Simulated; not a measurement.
# SnCl2: a trial structure relaxed, part 2 of 3

Aim: relax SnCl2 from this start, structure listed in a database for this formula (Pnma, No. 62), and see where it ends.

DFT PBE, scalar-relativistic, plane waves, PAW.

## (3) Relaxing cell and atoms

Input file input.yaml:

```yaml
crystal:
  lattice:
    - [8.06362599, 0.0, 0.0]
    - [0.0, 4.28953839, 0.0]
    - [0.0, 0.0, 9.62264224]
  atoms:
    - { symbol: Sn, position: [0.77339334, 0.75, 0.56259928] }
    - { symbol: Sn, position: [0.22660666, 0.25, 0.43740072] }
    - { symbol: Sn, position: [0.72660666, 0.25, 0.06259928] }
    - { symbol: Sn, position: [0.27339334, 0.75, 0.93740072] }
    - { symbol: Cl, position: [0.52204815, 0.25, 0.85271164] }
    - { symbol: Cl, position: [0.14444706, 0.25, 0.07850867] }
    - { symbol: Cl, position: [0.02204815, 0.25, 0.64728836] }
    - { symbol: Cl, position: [0.47795185, 0.75, 0.14728836] }
    - { symbol: Cl, position: [0.85555294, 0.75, 0.92149133] }
    - { symbol: Cl, position: [0.35555294, 0.75, 0.57850867] }
    - { symbol: Cl, position: [0.64444706, 0.25, 0.42149133] }
    - { symbol: Cl, position: [0.97795185, 0.75, 0.35271164] }
basis:
  ecutwfc: 420
kpoints:
  mp_grid: { grid: [4, 6, 4] }
hamiltonian:
  xc: pbe
scf:
  occupations: { method: gaussian, width: 0.02 }
output:
  forces: true
  stress: true
  eigenvalues: true
relax:
  adjacent_minimum: "off"
  f_tol: 0.01
  max_steps: 80
  cell: { stress_tol: 0.05 }
```

On the command line:

```sh
$ dft run input.yaml --threads 1 --pin off --max-ram 2560MiB --backend cpu --events-out ev --progress --plain --runs-dir out
```

Output:

```text
Warning: RAYON_NUM_THREADS=1 ignored (pool sized by the plan → 1); use --threads N
Engine: dft, aarch64-unknown-linux-gnu
Pseudopotentials: kind: paw
Pseudopotential: Sn, paw, valence charge 14, recommended cutoff 420 eV (normal), Sn.paw
Pseudopotential: Cl, paw, valence charge 7, recommended cutoff 420 eV (normal), Cl.paw
Functional definition: PBE
  parameter kappa = 0.804
  parameter beta = 0.06672455060314922
  exchange = pbe_x(kappa = kappa, mu = beta*pi^2/3)
  correlation = pbe_c(beta = beta)
Crystal: 12 atoms, lattice volume = 332.840 Å³
Basis set: ecut = 420 eV, 6497 PW (Γ), exchange–correlation on 108×60×144 points (8 copies of the dense FFT grid, shifted against one another)
Bands: 68, of which v1, the nominal top of the filled ones, is band 56 counted from 1 (55 counted from 0)
Symmetry: 8 space group operations
Space group: Pnma (ITA 62), of the structure as read, at distance tolerance 6.9e-5 Å
k-points: 36 of 96
Non-local potential: Sn, projectors of the file, l = 0: 2, l = 1: 2, l = 2: 2, l = 3: 2
Non-local potential: Cl, projectors of the file, l = 0: 2, l = 1: 2, l = 2: 2
PAW form: soft (Blöchl's): semilocal exchange-correlation on the pseudo side does not see the compensation charge
PAW one-centre angular grid: Sn, 590 points (default); XC on 64 Gauss nodes
PAW one-centre angular grid: Cl, 110 points (default); XC on 64 Gauss nodes
Initial density: superposition of atomic densities (neutral atoms: chi_scale 0, normalization atom), corrected by the library's trained network
Initial wavefunctions: pseudopotential atomic-orbital guess
Functional: x = pbe(κ = 0.804, μ = 0.2195149727645171), c = pbe(β = 0.06672455060314922)
SCF iter   1: F=—  HF=-32744.876691 eV  |F-HF|=—  |Δ(HF+E_count)|=         —  Δρ=1.10e-3  dr2=4.80e-3  ethr=1.77e-3  ⟨swp⟩=8.0  Hψ=10459  notcnv=0
preconditioner: auto → Resta (q_TF=auto, 2.275 Å⁻¹)  ε∞=3.1  [insulator: Δε(μ)=3.065 eV  Ē_g=14.960 eV  σ=0.020 eV  W_gap=1.00  n_scr=72 (ndim 8)  ℏωp=21.5 eV  f_vac=0.033  D(μ)=0.00/eV (n_scr^D=0)  ε∞_Penn≈3.1]
SCF iter   2: F=—  HF=-32744.875118 eV  |F-HF|=—  |Δ(HF+E_count)|=   1.57e-3  Δρ=6.33e-4  dr2=8.26e-4  ethr=4.28e-6  ⟨swp⟩=2.0  Hψ=5091  notcnv=0  defer=201
SCF iter   3: F=—  HF=-32744.875435 eV  |F-HF|=—  |Δ(HF+E_count)|=   3.17e-4  Δρ=3.02e-4  dr2=2.43e-4  ethr=7.38e-7  ⟨swp⟩=2.0  Hψ=2967  notcnv=0  defer=201
SCF iter   4: F=—  HF=-32744.875705 eV  |F-HF|=—  |Δ(HF+E_count)|=   2.70e-4  Δρ=7.06e-5  dr2=1.84e-5  ethr=2.17e-7  ⟨swp⟩=3.1  Hψ=4265  notcnv=0  defer=201
SCF iter   5: F=—  HF=-32744.875856 eV  |F-HF|=—  |Δ(HF+E_count)|=   1.52e-4  Δρ=1.96e-5  dr2=1.20e-6  ethr=1.64e-8  ⟨swp⟩=2.0  Hψ=4263  notcnv=0  defer=201
SCF iter   6: F=-32744.875857 eV  HF=-32744.875857 eV  |F-HF|=4.57e-9  |Δ(HF+E_count)|=   8.58e-7  Δρ=4.55e-6  dr2=7.80e-8  ethr=8.93e-11  ⟨swp⟩=8.9  Hψ=11897  notcnv=0
SCF 1 converged in 6 iterations: F = -32744.875857 eV  dr2 = 7.80e-8
relax step   1: F+E_penalty+E_count = -32744.87585712 eV  Δ(F+E_penalty+E_count) = +0.000e0 eV  max|allowed force component| = 1.404e-1 eV/Å  Δτ_max = 0.0000 Å  P = +1.231 GPa  Ω = 332.840 Å³  (6 SCF iters, dr2 threshold 1.00e-7 eV, accepted)
Crystal: 12 atoms, lattice volume = 352.096 Å³
Basis set: ecut = 420 eV, 6897 PW (Γ), exchange–correlation on 108×60×144 points (8 copies of the dense FFT grid, shifted against one another)
Initial density: handed on by an earlier stage of this run
Initial wavefunctions: those handed on with the density
iter 1 solved again at ethr=5.14e-5 eV; its pass at ethr=3.10e-3 eV (dr2=5.75e-2 eV) is discarded
SCF iter   1: F=—  HF=-32744.952942 eV  |F-HF|=—  |Δ(HF+E_count)|=         —  Δρ=3.13e-3  dr2=5.69e-2  ethr=5.14e-5  ⟨swp⟩=2.5  Hψ=12079  notcnv=0
preconditioner: auto → Resta (q_TF=auto, 2.254 Å⁻¹)  ε∞=3.0  [insulator: Δε(μ)=3.064 eV  Ē_g=14.811 eV  σ=0.020 eV  W_gap=1.00  n_scr=72 (ndim 8)  ℏωp=20.9 eV  f_vac=0.067  D(μ)=0.00/eV (n_scr^D=0)  ε∞_Penn≈3.0]
SCF iter   2: F=—  HF=-32744.937930 eV  |F-HF|=—  |Δ(HF+E_count)|=   1.50e-2  Δρ=1.28e-3  dr2=7.64e-3  ethr=5.08e-5  ⟨swp⟩=4.0  Hψ=5328  notcnv=0
SCF iter   3: F=—  HF=-32744.936156 eV  |F-HF|=—  |Δ(HF+E_count)|=   1.77e-3  Δρ=3.94e-4  dr2=8.38e-4  ethr=6.82e-6  ⟨swp⟩=3.0  Hψ=4680  notcnv=0
SCF iter   4: F=—  HF=-32744.936320 eV  |F-HF|=—  |Δ(HF+E_count)|=   1.63e-4  Δρ=8.31e-5  dr2=3.44e-5  ethr=7.48e-7  ⟨swp⟩=2.0  Hψ=3456  notcnv=0
SCF iter   5: F=—  HF=-32744.936349 eV  |F-HF|=—  |Δ(HF+E_count)|=   2.92e-5  Δρ=3.08e-5  dr2=4.44e-6  ethr=3.07e-8  ⟨swp⟩=3.0  Hψ=4464  notcnv=0
SCF iter   6: F=-32744.936352 eV  HF=-32744.936352 eV  |F-HF|=5.03e-7  |Δ(HF+E_count)|=   2.64e-6  Δρ=9.57e-6  dr2=4.10e-7  ethr=1.07e-9  ⟨swp⟩=7.0  Hψ=9983  notcnv=0
SCF 2 converged in 6 iterations: F = -32744.936352 eV  dr2 = 4.10e-7
relax step   2: F+E_penalty+E_count = -32744.93635212 eV  Δ(F+E_penalty+E_count) = -6.050e-2 eV  max|allowed force component| = 4.351e-2 eV/Å  Δτ_max = 0.0493 Å  P = -0.146 GPa  Ω = 352.096 Å³  energy of the carried Pulay correction = -2.088e-3 eV  (6 SCF iters, dr2 threshold 1.20e-6 eV, accepted)
Crystal: 12 atoms, lattice volume = 353.052 Å³
Basis set: ecut = 420 eV, 6913 PW (Γ), exchange–correlation on 108×60×144 points (8 copies of the dense FFT grid, shifted against one another)
iter 1 solved again at ethr=2.32e-5 eV; its pass at ethr=3.10e-3 eV (dr2=2.59e-2 eV) is discarded
SCF iter   1: F=—  HF=-32744.950053 eV  |F-HF|=—  |Δ(HF+E_count)|=         —  Δρ=2.74e-3  dr2=2.63e-2  ethr=2.32e-5  ⟨swp⟩=2.8  Hψ=12058  notcnv=0
preconditioner: auto → Resta (q_TF=auto, 2.253 Å⁻¹)  ε∞=3.0  [insulator: Δε(μ)=3.047 eV  Ē_g=14.835 eV  σ=0.020 eV  W_gap=1.00  n_scr=72 (ndim 8)  ℏωp=20.9 eV  f_vac=0.067  D(μ)=0.00/eV (n_scr^D=0)  ε∞_Penn≈3.0]
SCF iter   2: F=—  HF=-32744.943542 eV  |F-HF|=—  |Δ(HF+E_count)|=   6.51e-3  Δρ=1.11e-3  dr2=2.42e-3  ethr=2.32e-5  ⟨swp⟩=3.0  Hψ=5328  notcnv=0
SCF iter   3: F=—  HF=-32744.943456 eV  |F-HF|=—  |Δ(HF+E_count)|=   8.63e-5  Δρ=3.56e-4  dr2=2.39e-4  ethr=2.16e-6  ⟨swp⟩=2.8  Hψ=4554  notcnv=0
SCF iter   4: F=—  HF=-32744.943550 eV  |F-HF|=—  |Δ(HF+E_count)|=   9.45e-5  Δρ=5.22e-5  dr2=1.35e-5  ethr=2.13e-7  ⟨swp⟩=2.4  Hψ=3950  notcnv=0
SCF iter   5: F=—  HF=-32744.943683 eV  |F-HF|=—  |Δ(HF+E_count)|=   1.33e-4  Δρ=1.72e-5  dr2=1.76e-6  ethr=1.20e-8  ⟨swp⟩=2.9  Hψ=4324  notcnv=0
SCF iter   6: F=-32744.943684 eV  HF=-32744.943684 eV  |F-HF|=1.60e-7  |Δ(HF+E_count)|=   2.91e-7  Δρ=5.53e-6  dr2=1.18e-7  ethr=1.57e-10  ⟨swp⟩=5.0  Hψ=11676  notcnv=0
SCF 3 converged in 6 iterations: F = -32744.943684 eV  dr2 = 1.18e-7
relax step   3: F+E_penalty+E_count = -32744.94368367 eV  Δ(F+E_penalty+E_count) = -7.332e-3 eV  max|allowed force component| = 5.559e-2 eV/Å  Δτ_max = 0.0446 Å  P = -0.072 GPa  Ω = 353.052 Å³  energy of the carried Pulay correction = -2.189e-3 eV  (6 SCF iters, dr2 threshold 1.76e-7 eV, accepted)
[... 11 lines left out ...]
relax step   4: F+E_penalty+E_count = -32744.95063786 eV  Δ(F+E_penalty+E_count) = -6.954e-3 eV  max|allowed force component| = 1.272e-2 eV/Å  Δτ_max = 0.0460 Å  P = +0.056 GPa  Ω = 356.552 Å³  energy of the carried Pulay correction = -2.555e-3 eV  (6 SCF iters, dr2 threshold 1.93e-7 eV, accepted)
[... 11 lines left out ...]
relax step   5: F+E_penalty+E_count = -32744.95231958 eV  Δ(F+E_penalty+E_count) = -1.682e-3 eV  max|allowed force component| = 5.572e-2 eV/Å  Δτ_max = 0.0289 Å  P = -0.269 GPa  Ω = 364.818 Å³  energy of the carried Pulay correction = -3.404e-3 eV  (6 SCF iters, dr2 threshold 1.21e-7 eV, accepted)
[... 11 lines left out ...]
relax step   6: F+E_penalty+E_count = -32744.95505553 eV  Δ(F+E_penalty+E_count) = -2.736e-3 eV  max|allowed force component| = 5.181e-2 eV/Å  Δτ_max = 0.0548 Å  P = +0.080 GPa  Ω = 367.674 Å³  energy of the carried Pulay correction = -3.693e-3 eV  (6 SCF iters, dr2 threshold 3.12e-7 eV, accepted)
[... 11 lines left out ...]
relax step   7: F+E_penalty+E_count = -32744.95716016 eV  Δ(F+E_penalty+E_count) = -2.105e-3 eV  max|allowed force component| = 2.481e-2 eV/Å  Δτ_max = 0.0151 Å  P = +0.021 GPa  Ω = 368.269 Å³  energy of the carried Pulay correction = -3.753e-3 eV  (6 SCF iters, dr2 threshold 1.68e-7 eV, accepted)
[... 9 lines left out ...]
relax step   8: F+E_penalty+E_count = -32744.95746378 eV  Δ(F+E_penalty+E_count) = -3.036e-4 eV  max|allowed force component| = 3.216e-3 eV/Å  Δτ_max = 0.0041 Å  P = +0.003 GPa  Ω = 367.962 Å³  energy of the carried Pulay correction = -3.722e-3 eV  (5 SCF iters, dr2 threshold 3.85e-8 eV, accepted)
Basis set: ecut = 420 eV, 7199 PW (Γ), exchange–correlation on 120×60×144 points (8 copies of the dense FFT grid, shifted against one another)
Initial wavefunctions: pseudopotential atomic-orbital guess (no wavefunctions were taken with the density)
iter 1 solved again at ethr=1.79e-7 eV; its pass at ethr=3.10e-3 eV (dr2=2.01e-4 eV) is discarded
SCF iter   1: F=—  HF=-32744.962449 eV  |F-HF|=—  |Δ(HF+E_count)|=         —  Δρ=1.02e-4  dr2=4.48e-6  ethr=1.79e-7  ⟨swp⟩=3.0  Hψ=16855  notcnv=0
preconditioner: auto → Resta (q_TF=auto, 2.238 Å⁻¹)  ε∞=2.9  [insulator: Δε(μ)=3.127 eV  Ē_g=14.841 eV  σ=0.020 eV  W_gap=1.00  n_scr=72 (ndim 8)  ℏωp=20.5 eV  f_vac=0.106  D(μ)=0.00/eV (n_scr^D=0)  ε∞_Penn≈2.9]
SCF iter   2: F=—  HF=-32744.962659 eV  |F-HF|=—  |Δ(HF+E_count)|=   2.10e-4  Δρ=5.21e-5  dr2=1.21e-6  ethr=4.00e-9  ⟨swp⟩=2.0  Hψ=4464  notcnv=0
SCF iter   3: F=—  HF=-32744.962730 eV  |F-HF|=—  |Δ(HF+E_count)|=   7.10e-5  Δρ=8.22e-6  dr2=3.77e-8  ethr=1.08e-9  ⟨swp⟩=2.0  Hψ=3744  notcnv=0
SCF iter   4: F=—  HF=-32744.962731 eV  |F-HF|=—  |Δ(HF+E_count)|=   1.32e-6  Δρ=8.03e-7  dr2=1.40e-9  ethr=3.37e-11  ⟨swp⟩=2.0  Hψ=4429  notcnv=0
SCF iter   5: F=—  HF=-32744.962731 eV  |F-HF|=—  |Δ(HF+E_count)|=   4.87e-9  Δρ=2.16e-7  dr2=1.83e-10  ethr=1.00e-12  ⟨swp⟩=5.2  Hψ=8970  notcnv=0
SCF iter   6: F=-32744.962731 eV  HF=-32744.962731 eV  |F-HF|=3.27e-11  |Δ(HF+E_count)|=  9.42e-10  Δρ=5.12e-8  dr2=1.75e-11  ethr=1.00e-12  ⟨swp⟩=4.0  Hψ=7632  notcnv=0
SCF 9 converged in 6 iterations: F = -32744.962731 eV  dr2 = 1.75e-11
relax step   9: F+E_penalty+E_count = -32744.96273129 eV  Δ(F+E_penalty+E_count) = -5.268e-3 eV  max|allowed force component| = 2.751e-3 eV/Å  Δτ_max = 0.0000 Å  P = +0.010 GPa  Ω = 367.962 Å³  stress off target by 2.38e-2 GPa  SCF on the basis re-selected at this cell (its energy is not comparable with the rows above)  (6 SCF iters)
basis re-selected at this cell: Δ(F+E_penalty+E_count) = -5.268e-3 eV, ΔP = +0.006 GPa vs the last step (what re-selecting the basis moved, of the pressure what is left beyond the Pulay correction that the steps carried, after the strain that the cell walked since its last selection, with what the two solves' SCF thresholds leave and, on support functions, any second-order correction that the steps lacked; it is no measure of the basis error at this ecutwfc). The dense FFT grid was sized anew with the basis: this SCF ran on 60×30×72 points, the steps before it on 54×30×72, so part of this shift can come from that change (see relax.cell in the input reference). This SCF's stress stands 2.38e-2 GPa from its target on what of the cell is left free (relax.cell.stress_tol is 5.00e-2 GPa) and its largest allowed force component is 2.75e-3 eV/Å (relax.f_tol is 1.00e-2 eV/Å): within both
SCF converged after 6 iterations
Free energy (F): -32744.962731 eV
Harris-Foulkes:  -32744.962731 eV  (|F-HF|=3.27e-11)
Internal energy: -32744.962731 eV  (E = F + TS)
E sigma→0 (E₀):  -32744.962731 eV
Fermi energy:    4.291738 eV
--- Per-component energies (eV) ---
  E_band       = -848.082128
  E_kinetic    = 2019.786161
  E_local      = -7352.349478  (includes V_loc(G=0)·N_el)
  E_nonlocal   = 95.241555
  E_hartree    = 3554.872272
  E_xc         = -2387.747208
  E_vxc        = -1357.952281  (∫ρ·V_xc dr)
  E_paw        = -21798.930787  (= ΣΔE_a)
  E_vpaw       = -1362.553371  (= ΣTr[D̂ρ^β])
  E_aug_tail   = 0.000724  (compensation charges beyond the density's cutoff)
  E_ewald      = -6875.835970
  E_smearing   = -0.000000  (= −TS)
  E_closure    = -0.000000  (closes the sum)
  Σ components = -32744.962731   (vs F -32744.962731, Δ=0.00e0)
--- Forces (eV/Å), atoms counted from 1 ---
  atom   1  Sn    -0.00275113    -0.00000000     0.00116778
  atom   2  Sn     0.00275113     0.00000000    -0.00116778
  atom   3  Sn     0.00275113     0.00000000     0.00116778
  atom   4  Sn    -0.00275113    -0.00000000    -0.00116778
  atom   5  Cl    -0.00148305     0.00000000    -0.00167434
  atom   6  Cl     0.00025685    -0.00000000     0.00095152
  atom   7  Cl    -0.00148305     0.00000000     0.00167434
  atom   8  Cl     0.00148305    -0.00000000     0.00167434
  atom   9  Cl    -0.00025685     0.00000000    -0.00095152
  atom  10  Cl    -0.00025685     0.00000000     0.00095152
  atom  11  Cl     0.00025685    -0.00000000    -0.00095152
  atom  12  Cl     0.00148305    -0.00000000    -0.00167434
  max |Σ_I F_I| component: 1.75e-18 eV/Å
--- Stress (GPa, compression-positive) ---
        0.008650      -0.000000      -0.000000
       -0.000000      -0.003744       0.000000
       -0.000000       0.000000       0.023812
  P = ⅓ Tr σ = 0.0096 GPa (0.096 kbar)
--- Band table (eV; the first three rows and the last of 36) ---
  k-point 0: bands = ["-17.5250", "-17.5250", "-17.5233", "-17.5233", "-17.5212", "-17.5211", "-17.5185", "-17.5184", "-17.5164", "-17.5160", "-17.5092", "-17.5090", "-17.4914", "-17.4912", "-17.4907", "-17.4902", "-17.4818", "-17.4817", "-17.4787", "-17.4786", "-11.4423", "-11.3313", "-10.9564", "-10.8505", "-10.8451", "-10.7498", "-10.7001", "-10.5943", "-3.1888", "-3.0646", "-2.3273", "-2.2175", "-0.4171", "-0.0552", "-0.0393", "0.1519", "0.3660", "0.7266", "0.7298", "0.7587", "0.7651", "0.7787", "0.9470", "1.0278", "1.1119", "1.2286", "1.2402", "1.3543", "1.4114", "1.4121", "1.4997", "1.7690", "1.8962", "2.5004", "2.6007", "2.6587", "5.8884", "6.0823", "6.4828", "6.5920", "6.7928", "7.0085", "7.2183", "7.2747", "7.7770", "7.9217", "7.9602", "8.0901"]
  k-point 1: bands = ["-17.5250", "-17.5250", "-17.5233", "-17.5233", "-17.5212", "-17.5211", "-17.5185", "-17.5185", "-17.5164", "-17.5161", "-17.5091", "-17.5090", "-17.4913", "-17.4912", "-17.4906", "-17.4902", "-17.4818", "-17.4817", "-17.4787", "-17.4786", "-11.4286", "-11.3510", "-10.9380", "-10.8600", "-10.8406", "-10.7785", "-10.6694", "-10.6036", "-3.1751", "-3.0877", "-2.3020", "-2.2236", "-0.3953", "-0.1581", "-0.0157", "0.1181", "0.4349", "0.6481", "0.7441", "0.7643", "0.7669", "0.8229", "0.9665", "1.0545", "1.1316", "1.1947", "1.2197", "1.2240", "1.4156", "1.4184", "1.7236", "1.7909", "1.8907", "2.3713", "2.6140", "2.6675", "5.9079", "6.0425", "6.5382", "6.6084", "6.8025", "6.9298", "7.2156", "7.2555", "7.8102", "7.9158", "7.9592", "8.0788"]
  k-point 2: bands = ["-17.5250", "-17.5250", "-17.5233", "-17.5233", "-17.5212", "-17.5212", "-17.5185", "-17.5185", "-17.5162", "-17.5162", "-17.5091", "-17.5091", "-17.4913", "-17.4913", "-17.4904", "-17.4904", "-17.4817", "-17.4817", "-17.4787", "-17.4787", "-11.3926", "-11.3926", "-10.8976", "-10.8976", "-10.8144", "-10.8144", "-10.6302", "-10.6302", "-3.1360", "-3.1360", "-2.2532", "-2.2532", "-0.3107", "-0.3107", "0.0464", "0.0464", "0.5451", "0.5451", "0.7689", "0.7689", "0.7885", "0.7885", "1.0751", "1.0751", "1.1219", "1.1219", "1.1797", "1.1797", "1.4217", "1.4217", "1.8330", "1.8330", "2.0864", "2.0864", "2.6457", "2.6457", "5.9650", "5.9650", "6.6206", "6.6206", "6.8243", "6.8243", "7.2250", "7.2250", "7.8525", "7.8525", "8.0317", "8.0317"]
  k-point 35: bands = ["-17.5365", "-17.5365", "-17.5365", "-17.5365", "-17.5186", "-17.5186", "-17.5186", "-17.5186", "-17.5021", "-17.5021", "-17.5021", "-17.5021", "-17.4877", "-17.4877", "-17.4877", "-17.4877", "-17.4837", "-17.4837", "-17.4837", "-17.4837", "-10.9657", "-10.9657", "-10.9657", "-10.9657", "-10.7021", "-10.7021", "-10.7021", "-10.7021", "-3.1297", "-3.1297", "-3.1297", "-3.1297", "-0.4947", "-0.4947", "-0.4947", "-0.4947", "0.1580", "0.1580", "0.1580", "0.1580", "0.7591", "0.7591", "0.7591", "0.7591", "1.4071", "1.4071", "1.4071", "1.4071", "1.5051", "1.5051", "1.5051", "1.5051", "2.3692", "2.3692", "2.3692", "2.3692", "6.7161", "6.7161", "6.7161", "6.7161", "7.7087", "7.7087", "7.7087", "7.7087", "8.1496", "8.1496", "8.1496", "8.1496"]
--- Relaxed structure (8 steps of the walk, 8 accepted, 1 SCFs on fresh bases) ---
  F+E_penalty+E_count = -32744.96273129 eV   max|allowed force component| = 2.751e-3 eV/Å   (the final SCF, on the basis selected at the relaxed cell)
  cell:  # Å, volume = 367.9616 Å³
    - [8.13671503034521, 0.0, 0.0]
    - [0.0, 4.303771962097049, 0.0]
    - [0.0, 0.0, 10.507615806698748]
  atoms:
    - { symbol: Sn, position: [0.7722725467249203, 0.7500000000000001, 0.5440374970486757] }
    - { symbol: Sn, position: [0.2277274532750798, 0.25000000000000006, 0.45596250295132434] }
    - { symbol: Sn, position: [0.7277274532750797, 0.25000000000000006, 0.04403749704867556] }
    - { symbol: Sn, position: [0.2722725467249202, 0.7500000000000001, 0.9559625029513242] }
    - { symbol: Cl, position: [0.5073339107851201, 0.25000000000000006, 0.8625101301143718] }
    - { symbol: Cl, position: [0.14507847779433208, 0.25000000000000006, 0.08877935413000333] }
    - { symbol: Cl, position: [0.0073339107851199264, 0.25000000000000006, 0.6374898698856284] }
    - { symbol: Cl, position: [0.4926660892148801, 0.7500000000000001, 0.13748986988562822] }
    - { symbol: Cl, position: [0.854921522205668, 0.7500000000000001, 0.9112206458699967] }
    - { symbol: Cl, position: [0.3549215222056679, 0.7500000000000001, 0.5887793541300033] }
    - { symbol: Cl, position: [0.645078477794332, 0.25000000000000006, 0.4112206458699967] }
    - { symbol: Cl, position: [0.99266608921488, 0.7500000000000001, 0.36251013011437183] }
```

Wall time 6.6 min (1 thread of Arm Neoverse V2, shared host); peak memory 0.93 GiB.

The steps of the relaxation:

| step | E - E(step 1) (eV/cell) | largest force component (eV/Å) | pressure (GPa) | volume (Å³) |
| --- | --- | --- | --- | --- |
| 1 | 0.0000 | 0.1404 | 1.23 | 332.84 |
| 2 | -0.0605 | 0.0435 | -0.15 | 352.10 |
| 3 | -0.0678 | 0.0556 | -0.07 | 353.05 |
| 4 | -0.0748 | 0.0127 | 0.06 | 356.55 |
| 5 | -0.0765 | 0.0557 | -0.27 | 364.82 |
| 6 | -0.0792 | 0.0518 | 0.08 | 367.67 |
| 7 | -0.0813 | 0.0248 | 0.02 | 368.27 |
| 8 | -0.0816 | 0.0032 | 0.00 | 367.96 |
| 9 | -0.0869 | 0.0028 | 0.01 | 367.96 |

Step 1 is the start. Step 9 repeats the geometry before it on a plane-wave basis chosen anew for that cell, so its energy need not be comparable with the rows above.

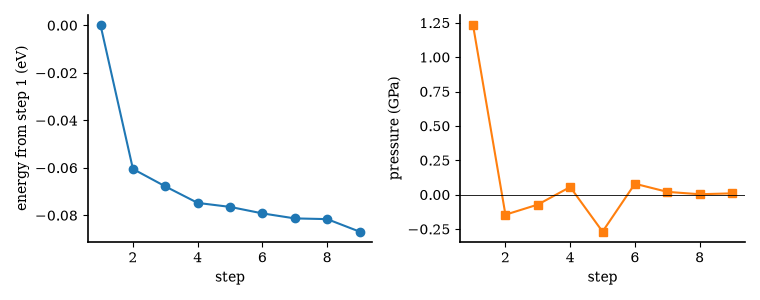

Energy and pressure along the relaxation.

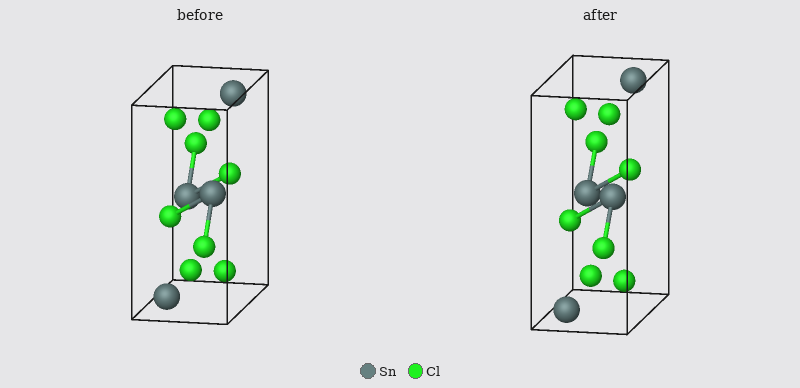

The structure before (left) and after (right) the relaxation, drawn at the same scale.

|  | before | after | change |
| --- | --- | --- | --- |
| a (Å) | 8.064 | 8.137 | +0.9 % |
| b (Å) | 4.290 | 4.304 | +0.3 % |
| c (Å) | 9.623 | 10.508 | +9.2 % |
| volume (Å³/atom) | 27.74 | 30.66 | +10.6 % |
| shortest distance (Å) | 2.608 | 2.618 | +0.4 % |
| space group (0.01 Å) | Pnma | Pnma | same |

The end holds layers, chains or molecules that no bond joins, and this functional has no dispersion term, so the space between them comes out too large.

Forces and stress were held to the start's 8 operations: a distortion of lower symmetry was not tested.

(Continued in part 3 of 3.)
